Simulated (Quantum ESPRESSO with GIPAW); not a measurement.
# Why C(2) and C(3) differ in the NMR of C₆H₄BClO₂

C₆H₄BClO₂ (space group C2/c, No. 15). GIPAW with PBEsol, as programmed for Quantum ESPRESSO, gave the shielding tensors, after the atoms had been relaxed in the given cell. The method adds up four parts: the currents of the core electrons, of the valence electrons as smooth waves, and two corrections for what these waves miss close to the nucleus, one diamagnetic and one paramagnetic.

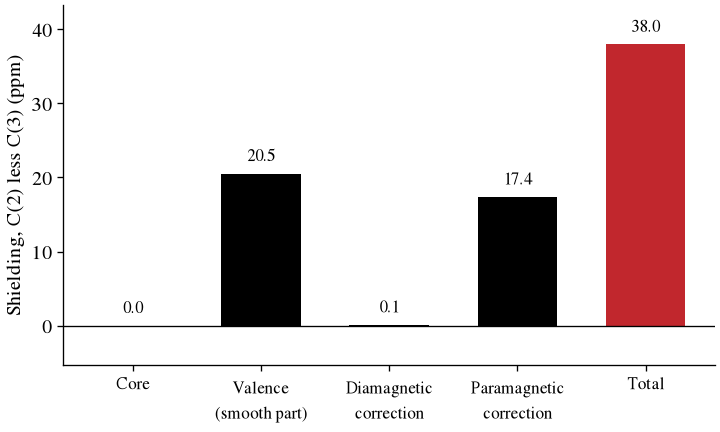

| site | neighbours | core | valence | diamagnetic corr. | paramagnetic corr. | shielding (ppm) |
| --- | --- | --- | --- | --- | --- | --- |
| C(3) | one O and two C at 1.38 to 1.39 Å | 200.0 | −71.8 | 4.7 | −120.5 | 12.4 |
| C(1) | two C and one H at 1.09 to 1.40 Å | 200.0 | −57.8 | 4.7 | −108.7 | 38.3 |
| C(2) | two C and one H at 1.09 to 1.40 Å | 200.0 | −51.3 | 4.8 | −103.1 | 50.3 |

C(2) is shielded by 38.0 ppm more than C(3). The largest parts of the difference are 20.5 ppm from the smooth valence part and 17.4 ppm from the paramagnetic correction. The core part is that of the free atom and so the same on both.

Values given without a source come from calculations.

Measured cost of this study's runs, whether or not they are used above (PBEsol, BH4C6ClO2, 28 atoms, k-mesh 3×3×3, cutoff 55 Ry), all on 4 MPI ranks of Arm Neoverse V2, shared host:

| program | run | wall time |
| --- | --- | --- |
| Quantum ESPRESSO's pw.x | SCF | 3.9 min |
| Quantum ESPRESSO's gipaw.x | NMR shieldings | 27 min |

Each time is that of one step. Some steps read the files of earlier runs, which need not all be listed here.

[This study's Quantum ESPRESSO runs used a patched development version (8.0dev).]
